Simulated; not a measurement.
## A series of single points on CsMg₃

System: CsMg₃ (Pmm2, 4 atoms in the cell).
Method: Kohn-Sham DFT of a periodic cell, PBE, built-in PAW, no spin polarisation.

The 6 runs differ only in the geometry, by a strain of the cell at fixed fractional positions. Against run 4, the strain is εzz = η. The structure derives from a Materials Project entry.

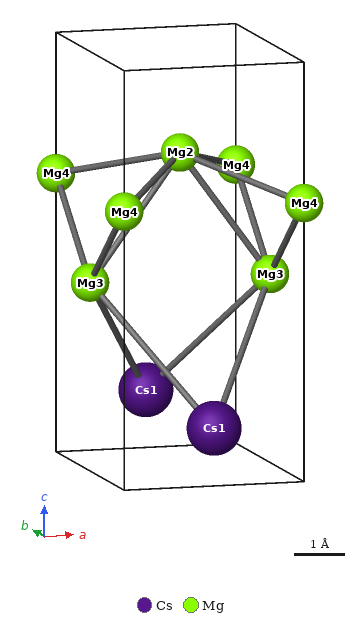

Figure 1. The structure of run 4 (ball-and-stick view of the cell of the calculation, seen slightly off an axis; atoms are numbered from 1 in the order of the input). An atom can appear more than once, as a periodic image.

## Input of run 4
```yaml
crystal:
  lattice:
    - [3.752604, 0.0, 0.0]
    - [0.0, 4.900757, 0.0]
    - [0.0, 0.0, 8.51886217]
  atoms:
    - { symbol: Cs, position: [0.5, 0.0, 0.137593] }
    - { symbol: Mg, position: [0.5, 0.5, 0.749038] }
    - { symbol: Mg, position: [0.0, 0.5, 0.44918] }
    - { symbol: Mg, position: [0.0, 0.0, 0.664189] }
hamiltonian:
  xc: pbe
  pseudopotentials: { kind: paw }
kpoints:
  mp_grid: { grid: [6, 5, 3] }
scf:
  occupations: { method: fermi_dirac, width: 0.05 }
output:
  forces: true
  stress: true
  eigenvalues: true
  write_density: true
  write_potential: true
  elf: true
  volumetric_format: npy
```

Command:
```bash
dft run input.yaml --threads 2 --pin off --max-ram 5632MiB --backend cpu --events-out ev --progress --plain --runs-dir out
```

Lattice vectors (Å) and fractional positions of run 4:
```
   3.752604    0.000000    0.000000
   0.000000    4.900757    0.000000
   0.000000    0.000000    8.518862
Cs  0.500000  0.000000  0.137593
Mg  0.500000  0.500000  0.749038
Mg  0.000000  0.500000  0.449180
Mg  0.000000  0.000000  0.664189
```

Run 5 differs from it as follows:
```diff
-    - [0.0, 0.0, 8.51886217]
+    - [0.0, 0.0, 8.60320734]
```

## Results, with one run withheld

| run | strain parameter η (%) | free energy per atom, from the lowest run given (meV) | pressure (GPa) |
| --- | --- | --- | --- |
| 1 | −4.9505 | 0.46 | 0.54 |
| 2 | −2.9703 | 0.00 | 0.23 |
| 3 | −1.9802 | 0.51 | 0.10 |
| 4 | 0.0000 | 2.66 | −0.15 |
| 5 | 0.9901 | ? | ? |
| 6 | 2.9703 | 8.70 | −0.48 |

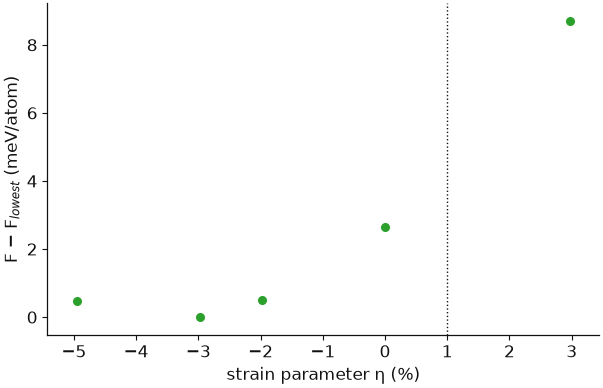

Figure 2. Free energy per atom of the runs given; the dotted line marks run 5.

Estimate the energy of run 5 from the others.

A cubic polynomial in the coordinate, fitted to the 5 runs given, misses them by at most 0.02 meV per atom. With x = η + 1.3861, it reads F = 0.97136 + 0.94224 x + 0.20903 x² − 0.0041624 x³ (meV per atom). At run 5 it gives 4.33 meV per atom, and the run itself gives 4.28. The fit has its minimum at η = −3.5057 %.

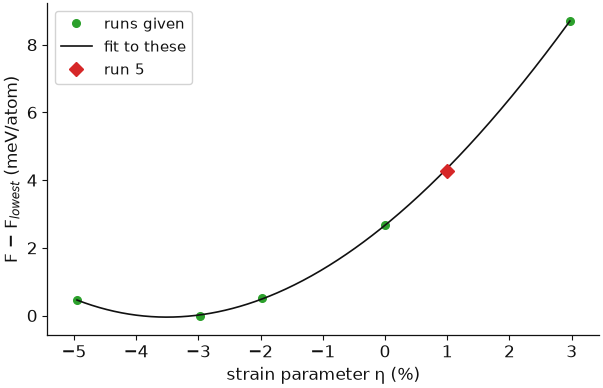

Figure 3. The fit and the withheld run.

## Output, shortened to warnings, some set-up lines, iterations and results (run 5)
```
Basis set: ecut = 420 eV, 3105 PW (Γ), exchange–correlation on 54×72×120 points (8 copies of the dense FFT grid, shifted against one another)
Symmetry: 4 space group operations
k-points: 24 of 90 (time reversal used)
Initial density: superposition of atomic densities (neutral atoms: chi_scale 0, normalization atom), corrected by the library's trained network
[...]
SCF iter   1: F=—  HF=-11441.172670 eV  |F-HF|=—  |Δ(HF+E_count)|=         —  Δρ=2.55e-3  dr2=1.20e-1  ethr=1.77e-3  ⟨swp⟩=7.0  Hψ=2794  notcnv=0
SCF iter   2: F=—  HF=-11441.163402 eV  |F-HF|=—  |Δ(HF+E_count)|=   9.27e-3  Δρ=1.80e-3  dr2=6.32e-2  ethr=3.08e-4  ⟨swp⟩=1.1  Hψ=771  notcnv=0
SCF iter   3: F=—  HF=-11441.153197 eV  |F-HF|=—  |Δ(HF+E_count)|=   1.02e-2  Δρ=7.43e-4  dr2=6.70e-3  ethr=1.62e-4  ⟨swp⟩=2.1  Hψ=763  notcnv=0
SCF iter   4: F=—  HF=-11441.151806 eV  |F-HF|=—  |Δ(HF+E_count)|=   1.39e-3  Δρ=3.41e-4  dr2=7.06e-4  ethr=1.72e-5  ⟨swp⟩=2.0  Hψ=630  notcnv=0
SCF iter   5: F=—  HF=-11441.151683 eV  |F-HF|=—  |Δ(HF+E_count)|=   1.22e-4  Δρ=1.38e-4  dr2=8.58e-5  ethr=1.81e-6  ⟨swp⟩=2.0  Hψ=704  notcnv=0
SCF iter   6: F=—  HF=-11441.151629 eV  |F-HF|=—  |Δ(HF+E_count)|=   5.49e-5  Δρ=3.59e-5  dr2=3.47e-6  ethr=2.20e-7  ⟨swp⟩=2.0  Hψ=728  notcnv=0
SCF iter   7: F=—  HF=-11441.151629 eV  |F-HF|=—  |Δ(HF+E_count)|=   6.13e-7  Δρ=1.33e-5  dr2=4.73e-7  ethr=8.89e-9  ⟨swp⟩=2.0  Hψ=1056  notcnv=0
SCF iter   8: F=-11441.151629 eV  HF=-11441.151629 eV  |F-HF|=1.12e-8  |Δ(HF+E_count)|=   2.31e-8  Δρ=5.26e-6  dr2=8.48e-8  ethr=2.56e-10  ⟨swp⟩=11.2  Hψ=4319  notcnv=0
SCF 1 converged in 8 iterations: F = -11441.151629 eV  dr2 = 8.48e-8
SCF converged after 8 iterations
Free energy (F): -11441.151629 eV
Harris-Foulkes:  -11441.151629 eV  (|F-HF|=1.12e-8)
Internal energy: -11441.131674 eV  (E = F + TS)
E sigma→0 (E₀):  -11441.141652 eV
Entropy (-TS):   -0.019955 eV (-4.989 meV/atom)
Fermi energy:    4.056720 eV
--- Per-component energies (eV) ---
  E_band       = -1194.042916
  E_kinetic    = 363.852352
  E_local      = -6198.381980  (includes V_loc(G=0)·N_el)
  E_nonlocal   = 318.661142
  E_hartree    = 2331.487487
  E_xc         = -256.817864
  E_vxc        = -232.849386  (∫ρ·V_xc dr)
  E_paw        = -5945.589630  (= ΣΔE_a)
  E_vpaw       = -108.294137  (= ΣTr[D̂ρ^β])
  E_aug_tail   = -0.000011  (compensation charges beyond the density's cutoff)
  E_ewald      = -2054.343171
  E_smearing   = -0.019955  (= −TS)
  E_closure    = 0.000000  (closes the sum)
  Σ components = -11441.151629   (vs F -11441.151629, Δ=0.00e0)
--- Forces (eV/Å), atoms counted from 1 ---
  atom   1  Cs     0.00000000     0.00000000    -0.01497121
  atom   2  Mg     0.00000000     0.00000000    -0.13024134
  atom   3  Mg     0.00000000     0.00000000     0.07325441
  atom   4  Mg     0.00000000     0.00000000     0.07196861
  max |Σ_I F_I| component: 1.05e-5 eV/Å
--- Stress (GPa, compression-positive) ---
       -0.366749       0.000000       0.000000
        0.000000       0.311013       0.000000
        0.000000       0.000000      -0.745286
  P = ⅓ Tr σ = -0.2670 GPa (-2.670 kbar)
```

Time and hardware: 6 timed runs behind this (PBE single point; inputs of 4 atoms) needed 6 to 6.4 s of wall time each (median 6.2 s), on 2 threads of Arm Neoverse V1. The hosts were shared, so the times are rough. The program was a development build.
